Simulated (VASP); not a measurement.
**SnS2 (Berndtite-2T): Raman and infrared lines**

Wanted: which zone-centre modes of SnS2 (Berndtite-2T) show in Raman and infrared light. The cell is of the CdI2 type, one of the forms listed for this formula. The start is a cell from a database of measured crystal structures.

Main program and level: VASP 6.6.1; LDA; plane waves and PAW (Sn_d, S), in the first sound run; inputs show where later runs differ.

**What experiment says.**

For SnS2, trigonal, CdI2-type (bulk crystal, 300 K), “Relating chemical bonding to physical properties: The origin of unexpected isotropic properties in layered materials” (2018, arxiv:1807.00599) quotes earlier work: lattice constant a (a axis) 3.6456 ± 0.0004 Å [literature value quoted from an earlier structure determination]; lattice constant c (c axis) 5.8934 ± 0.0011 Å [literature value quoted from an earlier structure determination].

For SnS2, 2H-SnS2 (trigonal, CdI2 type) (bulk 2H-SnS2 from literature), “Low-Frequency Raman Spectroscopy of Few-Layer 2H-SnS2” (2018, arxiv:1807.02214) quotes earlier work: Raman mode (Eg, bulk) 205.5 cm⁻¹ [literature value quoted in the introduction]; Raman mode (A1g, bulk) 315 cm⁻¹ [literature value quoted in the introduction].

This is a report of a sequence of runs, with most program output left out.

The database entry behind the starting cell differs from later determinations by our own check (c about 0.5 % short), so it need not match the best structure at ambient conditions.

## 1. The structure

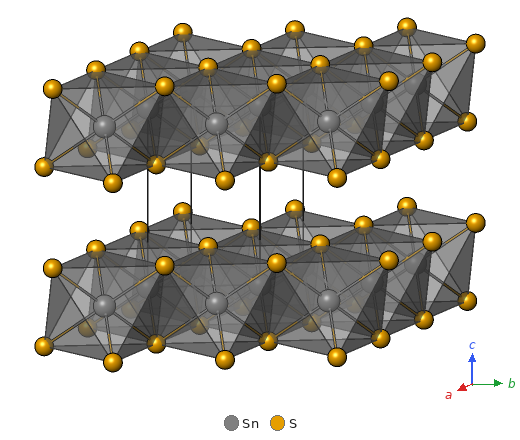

Start, viewed slightly off an axis; tin grey, sulfur orange. 2×2×1 cells are drawn. Some periodic images of atoms are drawn too.

## 2. Relaxation

Residual forces or stress would enter what follows, so a relaxation comes first. The thresholds are tight because second derivatives come next.

Input file INCAR:

```
SYSTEM = SnS2
PREC = Accurate
ENCUT = 400
EDIFF = 1E-08
NELM = 100
ISMEAR = 0
SIGMA = 0.01
LREAL = .FALSE.
ALGO = Normal
GGA = CA
NBANDS = 19
LWAVE = .FALSE.
LCHARG = .FALSE.
KPAR = 2
IBRION = 2
NSW = 60
ISIF = 3
EDIFFG = -0.001
```

Input file POSCAR:

```
SnS2
1.0
    3.6390000000      0.0000000000      0.0000000000
   -1.8195000000      3.1514664444      0.0000000000
    0.0000000000      0.0000000000      5.8680000000
Sn S
1 2
Direct
    0.0000000000      0.0000000000      0.0000000000
    0.6666666667      0.3333333333      0.7500000000
    0.3333333333      0.6666666667      0.2500000000
```

Input file KPOINTS:

```
Automatic mesh
0
Gamma
8 8 5
0 0 0
```

Potentials, in the order of the species: Sn_d and S (PBE family, release 64).

On the command line:

```sh
mpirun -np 2 vasp_std
```

Run time: 72 s. Hardware: 2 MPI ranks of Intel Xeon Platinum 8488C (Sapphire Rapids), shared host; peak memory 0.31 GiB.

The PAW data sets were made with PBE, though LDA sets exist; this is a small mismatch. The run keeps the 12 symmetry operations of its start, so it cannot find a distortion of lower symmetry.

Step by step:

| step | energy less that of the first step (eV) | largest force (eV/Å) | pressure (GPa) | volume (Å³) |
| --- | --- | --- | --- | --- |
| 1 | 0.0000 | 0.0297 | -0.49 | 67.30 |
| 2 | -0.0006 | 0.1134 | 0.29 | 66.64 |
| 3 | -0.0008 | 0.0896 | 0.06 | 66.82 |
| 4 | -0.0015 | 0.0686 | 0.05 | 66.65 |
| 5 | -0.0028 | 0.0053 | 0.03 | 66.16 |
| 6 | -0.0030 | 0.0261 | 0.02 | 65.92 |
| 7 | -0.0036 | 0.0232 | 0.01 | 65.80 |
| 8 | -0.0047 | 0.0142 | 0.01 | 65.44 |
| 9 | -0.0040 | 0.0032 | 0.06 | 64.71 |
| 10 | -0.0049 | 0.0059 | 0.03 | 65.19 |
| 11 | -0.0049 | 0.0057 | 0.04 | 65.18 |
| 12 | -0.0049 | 0.0072 | -0.01 | 65.24 |
| 13 | -0.0049 | 0.0076 | -0.03 | 65.25 |
| 14 | -0.0050 | 0.0009 | 0.00 | 65.26 |
| 15 | -0.0050 | 0.0002 | 0.00 | 65.26 |
| 16 | -0.0050 | 0.0005 | -0.01 | 65.26 |
| 17 | -0.0050 | 0.0000 | 0.01 | 65.25 |
| 18 | -0.0050 | 0.0001 | 0.00 | 65.26 |

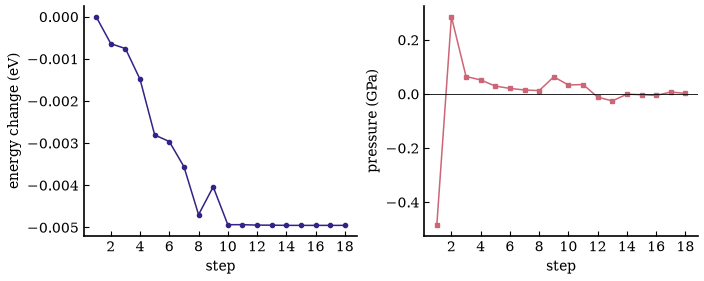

Energy and pressure along the relaxation.

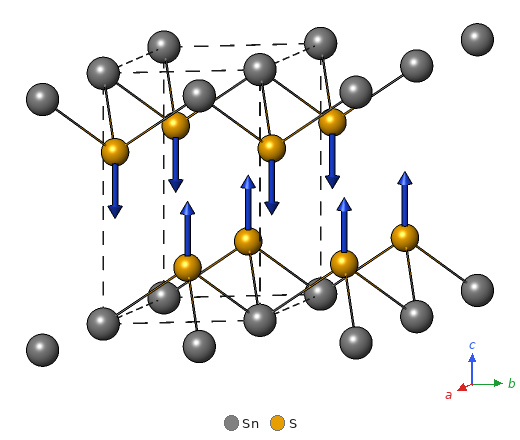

Displacements in the relaxation, exaggerated, measured against the changing cell; the longest in the cell stands for 0.04 Å. Bonds to atoms that aren't drawn are left out. 2×2×1 cells are drawn. Some periodic images of atoms are drawn too.

| conventional cell, symmetrised | before | after | change |
| --- | --- | --- | --- |
| a (Å) | 3.639 | 3.636 | -0.1 % |
| b (Å) | 3.639 | 3.636 | -0.1 % |
| c (Å) | 5.868 | 5.701 | -2.8 % |
| volume (Å³/atom) | 22.43 | 21.75 | -3.0 % |

The atoms that moved most (Å, as changes of fractional coordinates times the final cell):

| atom | dx | dy | dz | length |
| --- | --- | --- | --- | --- |
| S3 | 0.000 | 0.000 | 0.043 | 0.043 |
| S2 | 0.000 | 0.000 | -0.043 | 0.043 |

The relaxed structure:

```
Sn S
1.0
     3.63554    0.00000    0.00000
    -1.81777    3.14847    0.00000
     0.00000    0.00000    5.70099
Sn S
1 2
Direct
  0.00000 0.00000 0.00000
  0.66667 0.33333 0.74246
  0.33333 0.66667 0.25754
```

Numbers from this step:

* free energy (TOTEN): -15.14 eV
* Fermi energy: 5.189 eV
* pressure: 0.002229 GPa

At LDA, with these data sets, the largest force is down to 1.3e-4 eV/Å, and the volume now lies -3.0 % from that of the session's start.

## 3. Relaxation

The volume changed, so the plane-wave basis no longer fits the cell; a second relaxation starts from a basis rebuilt for the new cell, with the mesh that the input shows.

INCAR is that of step 2.

Input file POSCAR:

```
SnS2
1.0
    3.6355420478      0.0000000000      0.0000000000
   -1.8177710239      3.1484717700      0.0000000000
    0.0000000000      0.0000000000      5.7009878329
Sn S
1 2
Direct
    0.0000000000      0.0000000000      0.0000000000
    0.6666666667      0.3333333333      0.7424622842
    0.3333333333      0.6666666667      0.2575377158
```

KPOINTS is that of step 2.

On the command line:

```sh
mpirun -np 2 vasp_std
```

It took 8.2 s on 2 MPI ranks; peak memory 0.29 GiB.

Little changed from the start: no atom moved by 0.005 Å and no cell edge by 0.1 %.

This step gave:

```
pressure : -0.003657 GPa
```

The forces stay under 1e-4 eV/Å, and the volume now lies -3.0 % from that of the session's start.

## 4. Modes at the zone centre

IBRION = 8 with LEPSILON gives the zone-centre modes, the Born charges and the dielectric tensor by perturbation theory.

Edit INCAR of step 3 so:

```diff
@@ -14,5 +14,4 @@
 KPAR = 2
-IBRION = 2
-NSW = 60
-ISIF = 3
-EDIFFG = -0.001
+LEPSILON = .TRUE.
+IBRION = 8
+NSW = 1
```

POSCAR is that of step 3.

Input file KPOINTS:

```
Automatic mesh
0
Gamma
14 14 8
0 0 0
```

On the command line:

```sh
mpirun -np 2 vasp_std
```

Run time: 14 min. Hardware: 2 MPI ranks; peak memory 2.6 GiB.

The gap is read on the k-mesh alone, so it is an upper bound where the band edges lie off the mesh. Energies printed during the response cycles are not total energies of the cell.

This step gave:

- pressure of the cell: -0.005678 GPa
- largest force of the cell: 0.001735 eV/Å
- Fermi energy: 5.251 eV
- gap on the k-mesh: 1.082 eV
- least direct gap on the k-mesh: 1.602 eV

Electronic dielectric tensor with local fields:

```
9.29 0.00 0.00
0.00 9.29 0.00
0.00 0.00 7.81
```

Ionic part of the static dielectric tensor:

```
10.45  0.00  0.00
 0.00 10.45  0.00
 0.00  0.00  0.72
```

Born effective charge (e), principal values of the symmetric part by kind of site:

| atom | atoms with these values | low | middle | high | mean |
| --- | --- | --- | --- | --- | --- |
| Sn1 | 1 | 2.12 | 4.92 | 4.92 | 3.99 |
| S2 | 2 | -2.46 | -2.46 | -1.06 | -1.99 |

In full for Sn1:

```
4.92 0.00 0.00
0.00 4.92 0.00
0.00 0.00 2.12
```

Infrared lines, with heights relative to the strongest:

| position (cm⁻¹) | lines merged | squared mode dipole, relative |
| --- | --- | --- |
| 205 | 2 | 100 |
| 213 | 2 | 0.0 |
| 308 | 1 | 0.0 |
| 337 | 1 | 9.3 |

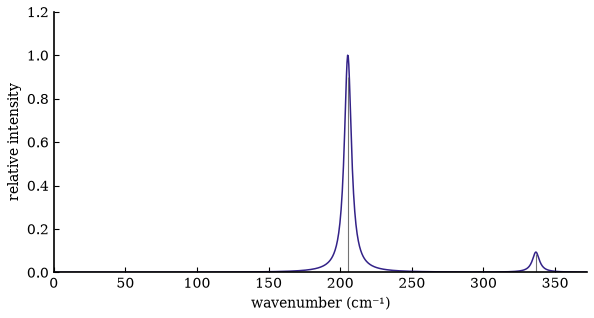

The infrared spectrum, broadened with Lorentzians of width 6 cm⁻¹; bars mark the lines.

Transverse limit, no LO-TO splitting. The modes at Γ (shares of kinetic energy by element, %):

| mode | frequency (cm⁻¹) | symmetry | IR | Sn % | S % |
| --- | --- | --- | --- | --- | --- |
| 1 | -0.6 | acoustic | 4.6e-6 | 65 | 35 |
| 2 | -0.6 | acoustic | 4.6e-6 | 65 | 35 |
| 3 | 0.0 | acoustic | 3.8e-9 | 65 | 35 |
| 4 | 205.3 | Eu | 0.58 | 35 | 65 |
| 5 | 205.3 | Eu | 0.58 | 35 | 65 |
| 6 | 212.6 | Eg | 0 | 0 | 100 |
| 7 | 212.6 | Eg | 0 | 0 | 100 |
| 8 | 307.7 | A1g | 0 | 0 | 100 |
| 9 | 336.6 | A2u | 0.11 | 35 | 65 |

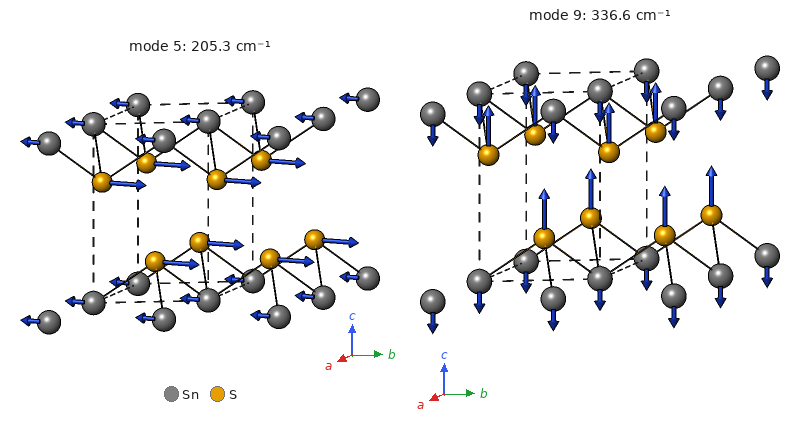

Displacement patterns of modes 5 and 9 at Γ; arrows are exaggerated. Bonds to atoms that aren't drawn are left out. 2×2×1 cells are drawn. Some periodic images of atoms are drawn too.

The mean electronic (clamped-ion) dielectric constant is 8.80. The three acoustic modes come out within 0.59 cm⁻¹ of zero.

## 5. Dielectric tensor along a mode, mode (cm-1) 307.73, amplitude 0.05

This step: LDA, displaced atoms; plane waves and PAW (Sn_d, S) (VASP 6.6.1).

The atoms are moved both ways along each mode that the steps below name, by 0.05 amu^½ Å of its normal coordinate; the derivative of the dielectric tensor, times V/4π, is the Raman tensor. Where modes are degenerate one is taken, since partners share the powder averages.

Edit INCAR of step 4 so:

```diff
@@ -15,3 +15 @@
 LEPSILON = .TRUE.
-IBRION = 8
-NSW = 1
```

Input file POSCAR:

```
SnS2
1.0
    3.6355420478      0.0000000000      0.0000000000
   -1.8177710239      3.1484717700      0.0000000000
    0.0000000000      0.0000000000      5.7009878329
Sn S
1 2
Direct
    0.0000000000      0.0000000000      0.0000000000
    0.6666666667      0.3333333333      0.7435575594
    0.3333333333      0.6666666667      0.2564424406
```

KPOINTS is that of step 4.

On the command line:

```sh
mpirun -np 2 vasp_std
```

Run time: 8.1 min. Hardware: 2 MPI ranks; peak memory 1.6 GiB.

Numbers from this step:

* Fermi energy: 5.267 eV
* pressure: 0.2845 GPa
* gap on the k-mesh: 1.099 eV
* least direct gap on the k-mesh: 1.611 eV

Electronic dielectric tensor with local fields:

```
9.21 0.00 0.00
0.00 9.21 0.00
0.00 0.00 7.67
```

Born effective charge (e), principal values of the symmetric part by kind of site:

| atom | atoms with these values | low | middle | high | mean |
| --- | --- | --- | --- | --- | --- |
| Sn1 | 1 | 2.10 | 4.92 | 4.92 | 3.98 |
| S2 | 2 | -2.46 | -2.46 | -1.05 | -1.99 |

In full for Sn1:

```
4.92 0.00 0.00
0.00 4.92 0.00
0.00 0.00 2.10
```

The principal values of the electronic dielectric tensor with local fields are 7.67, 9.21 and 9.21. Mean Born effective charge: Sn1 3.98, S2 -1.99 e.

## 6. Dielectric tensor along a mode, mode (cm-1) 307.73, amplitude -0.05

The same response, for the next move.

INCAR is that of step 5.

Input file POSCAR:

```
SnS2
1.0
    3.6355420478      0.0000000000      0.0000000000
   -1.8177710239      3.1484717700      0.0000000000
    0.0000000000      0.0000000000      5.7009878329
Sn S
1 2
Direct
    0.0000000000      0.0000000000      0.0000000000
    0.6666666667      0.3333333333      0.7413670090
    0.3333333333      0.6666666667      0.2586329910
```

KPOINTS is that of step 5.

On the command line:

```sh
mpirun -np 2 vasp_std
```

Elapsed: 8 min, on 2 MPI ranks; peak memory 1.6 GiB; 14 min of CPU time.

Between the two moves along the mode at 308 cm⁻¹ the tensors differ most in zz: forward less backward gives -0.2830.

## 7. Dielectric tensor along a mode, mode (cm-1) 212.57, amplitude 0.05

INCAR is that of step 6.

Input file POSCAR:

```
SnS2
1.0
    3.6355420478      0.0000000000      0.0000000000
   -1.8177710239      3.1484717700      0.0000000000
    0.0000000000      0.0000000000      5.7009878329
Sn S
1 2
Direct
    0.0000000000      0.0000000000      0.0000000000
    0.6656750506      0.3313501010      0.7424622842
    0.3343249494      0.6686498990      0.2575377158
```

KPOINTS is that of step 6.

On the command line:

```sh
mpirun -np 2 vasp_std
```

It took 15 min on 2 MPI ranks; peak memory 2.1 GiB; 26 min of CPU time.

## 8. Dielectric tensor along a mode, mode (cm-1) 212.57, amplitude -0.05

INCAR is that of step 7.

Input file POSCAR:

```
SnS2
1.0
    3.6355420478      0.0000000000      0.0000000000
   -1.8177710239      3.1484717700      0.0000000000
    0.0000000000      0.0000000000      5.7009878329
Sn S
1 2
Direct
    0.0000000000      0.0000000000      0.0000000000
    0.6676582828      0.3353165656      0.7424622842
    0.3323417172      0.6646834344      0.2575377158
```

KPOINTS is that of step 7.

On the command line:

```sh
mpirun -np 2 vasp_std
```

Elapsed: 15 min, on 2 MPI ranks; peak memory 2.1 GiB.

Electronic dielectric tensor with local fields:

```
 9.29  0.00  0.00
 0.00  9.28 -0.01
 0.00 -0.01  7.81
```

Between the two moves along the mode at 213 cm⁻¹ the tensors differ most in zy: forward less backward gives +0.0190.

## 9. Summary

This step: Raman activities from finite differences of the dielectric tensor, LDA; plane waves and PAW (VASP 6.6.1).

No new run; the numbers come from the runs before.

Raman lines, with heights relative to the strongest:

| position (cm⁻¹) | lines merged | powder activity 45 a^2 + 7 b^2, relative |
| --- | --- | --- |
| 205 | 2 | 0.0 |
| 213 | 2 | 1.0 |
| 308 | 1 | 100 |
| 337 | 1 | 0.0 |

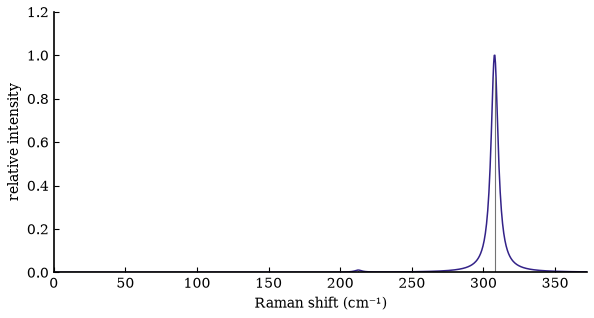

The Raman spectrum, broadened with Lorentzians of width 6 cm⁻¹; bars mark the lines.

Off resonance, transverse modes; infrared-active modes of a centrosymmetric cell are Raman-silent by symmetry and weren't displaced. Raman, by row:

| frequency (cm⁻¹) | mean derivative a (Å²/amu^0.5) | anisotropy b² (Å^4/amu) | activity (Å^4/amu) | infrared strength (e²/amu) |
| --- | --- | --- | --- | --- |
| 336.6 | 0 | 0 | 0 | 0.1079 |
| 307.7 | -10.4 | 41.58 | 5157 | 0 |
| 212.6 | 1.90e-4 | 3.526 | 24.68 | 0 |
| 212.6 | 1.90e-4 | 3.526 | 24.68 | 0 |
| 205.3 | 0 | 0 | 0 | 0.582 |
| 205.3 | 0 | 0 | 0 | 0.582 |

## 10. Outcome

```json
{
  "Raman lines above 2 % of the strongest": "307.7 cm⁻¹"
}
```

With degenerate and close partners summed, the strongest Raman line lies at 307.7 cm⁻¹. Summed alike, the strongest infrared line lies at 205.3 cm⁻¹. No mode is both Raman and infrared active. Activities are off resonance and without the thermal factor, and their mesh wasn't tested for convergence. Not tabulated here, as repeats of values shown or as unfit to read for their mesh, reference level or band range: gaps (relaxation).

Comparison with the measured values:

| quantity | measured | LDA |
| --- | --- | --- |
| lattice constant a (Å) | 3.6456 | 3.636 (-0.3 %) |
| lattice constant c (Å) | 5.8934 | 5.701 (-3.3 %) |
| Raman mode, Eg, bulk (cm⁻¹) | 205.5 | 213 (+3.4 %) |
| Raman mode, A1g, bulk (cm⁻¹) | 315 | 308 (-2.3 %) |

Measured values from arxiv:1807.00599 (2018) and arxiv:1807.02214 (2018).

**Verdict.** The lattice constant a is off by -0.3 %: good agreement. The lattice constant c is off by -3.3 %: a clear miss. The Raman mode is off by +3.4 %: fair agreement. The Raman mode is off by -2.3 %: good agreement. The grades are ours: good and fair within 0.7 and 1.5 % for the lattice constant a, 0.8 and 2 % for the lattice constant c and 3 and 7 % for the Raman mode. Zero-point motion and thermal expansion (measured at up to 300 K) are not in the computed lattice constants and Raman mode.

[Lines on the potential files, build, host, timing and source positions are cut from VASP's logs without a mark.]

[Logs are printed without paths, hosts, clocks, repeated set-up lines and the standing remarks that a program may print on its own settings, such as how far it seeks lower states.]

[Hosts, paths, dates, database ids (printed as entryN), source tags and the programs' standing remarks are cut or masked in the printed files.]
